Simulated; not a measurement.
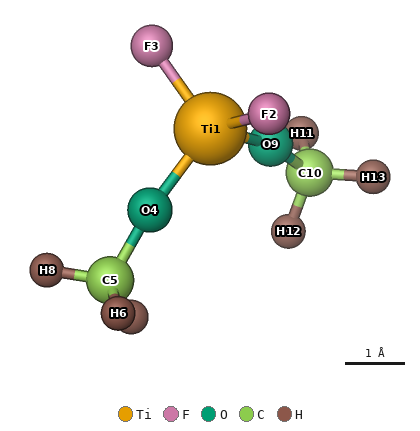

**Figure 1.** The input geometry (ball-and-stick view, seen at a tilt; atoms are numbered from 1 in the order of the input). Sticks mark near contacts. Bond lengths as drawn: C–H 1.11 Å, C–O 1.39 Å, F–Ti 1.77 Å and O–Ti 1.77 Å.

# C$_{2}$H$_{6}$F$_{2}$O$_{2}$Ti: single-point calculation

The run: single-point calculation of C$_{2}$H$_{6}$F$_{2}$O$_{2}$Ti (TiF2(OMe)2), multiplicity 3. Method and program: UKS PBE-D4/def2-TZVP.

The geometry comes from this level: PBE-D4/def2-SVP.

## The input
```yaml
crystal:
  periodic: [false, false, false]
  atoms:
    - {symbol: Ti, position_ang: [1.133081, 0.003020, 0.802543]}
    - {symbol: F, position_ang: [1.133043, 0.050905, 2.571374]}
    - {symbol: F, position_ang: [2.797627, -0.040346, 0.203744]}
    - {symbol: O, position_ang: [0.332198, 1.450142, 0.183152]}
    - {symbol: C, position_ang: [-0.484981, 2.381803, -0.453399]}
    - {symbol: H, position_ang: [-0.932566, 3.080239, 0.288646]}
    - {symbol: H, position_ang: [-1.314029, 1.882018, -1.003618]}
    - {symbol: H, position_ang: [0.103247, 2.984014, -1.181561]}
    - {symbol: O, position_ang: [0.284944, -1.448622, 0.261602]}
    - {symbol: C, position_ang: [-0.580781, -2.384684, -0.299882]}
    - {symbol: H, position_ang: [-0.024788, -3.078328, -0.969638]}
    - {symbol: H, position_ang: [-1.378115, -1.888797, -0.898373]}
    - {symbol: H, position_ang: [-1.068879, -2.991375, 0.495430]}
basis:
  gaussian: {orbitals: def2-TZVP, initial_orbitals: start.molden}
magnetization: {spin_polarized: true, initial_magnetization: 2}
hamiltonian: {xc: pbe, dispersion: d4}
scf: {omitted_lower_state_checks: [starts]}
output: {orbitals: {seedname: orbitals}}
```

Launched with:
```bash
dft run in.yaml --threads 4 --pin off --events-out ev --progress --plain --max-ram 4787MiB
```

## Log
```
Functional definition: PBE
  name "PBE"
  cite "Perdew, Burke & Ernzerhof, Phys. Rev. Lett. 77, 3865 (1996) doi:10.1103/PhysRevLett.77.3865"
  parent pbe
  parameter kappa = 0.804
  parameter beta = 0.06672455060314922
  exchange = pbe_x(kappa = kappa, mu = beta*pi^2/3)
  correlation = pbe_c(beta = beta)
these checks for a lower state are left out or cut short: starts
1651 factors; their error is unknown
mean field evaluation 1: about -34803.3972 eV, gradient 9.6e0 eV
mean field evaluation 2: about -34803.7324 eV, gradient 4.6e-1 eV
mean field evaluation 4: about -34803.7216 eV, gradient 3.9e-1 eV
mean field evaluation 8: about -34803.7222 eV, gradient 6.9e-5 eV
mean field evaluation 16: about -34803.7222 eV, gradient 9.8e-6 eV
mean field -34803.72215746 eV, -1279.0131984767 hartree, gradient 9.8e-6 eV, S^2 2.002941; 0 other end points of the search recorded, 0 dependent functions left out
reference -34803.72223282 eV, -1279.0132012459 hartree; 38, 36 occupied and 229, 231 virtual orbitals, 1651 factors
Total energy: -34803.97018686 eV, -1279.0223133888 hartree
Checks for a lower state left out: starts
```

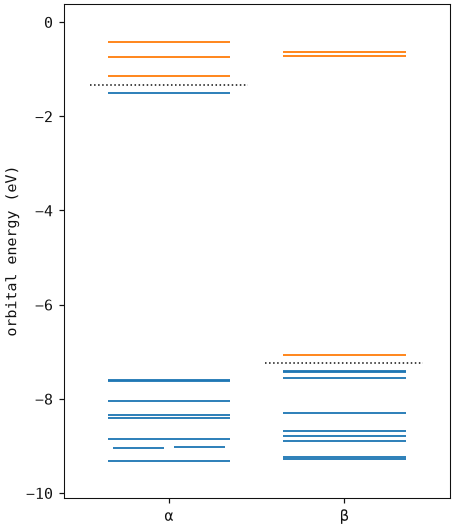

**Figure 2.** Orbital energies near the frontier for α and β spins; the dotted line parts filled from empty levels, and levels within 0.02 eV of each other stand side by side. α: highest filled −1.51 eV, lowest empty −1.15 eV, 0.36 eV apart; β: highest filled −7.40 eV, lowest empty −7.06 eV, 0.34 eV apart.

## Key numbers

| quantity | value |
| --- | --- |
| outcome | converged |
| total energy | −34803.9702 eV |
| mean-field energy | −34803.7222 eV |
| dispersion energy | −0.2480 eV |
| ⟨S²⟩ | 2.003 |
| SCF solution under orbital rotations | stable |
| HOMO (either spin) | −1.51 eV |
| LUMO (either spin) | −7.06 eV |
| hardware | 4 threads of Arm Neoverse V1, 23 GiB of memory available, shared host |
| wall time | 20 s (CPU time 77 s) |
| peak memory | 0.91 GiB |
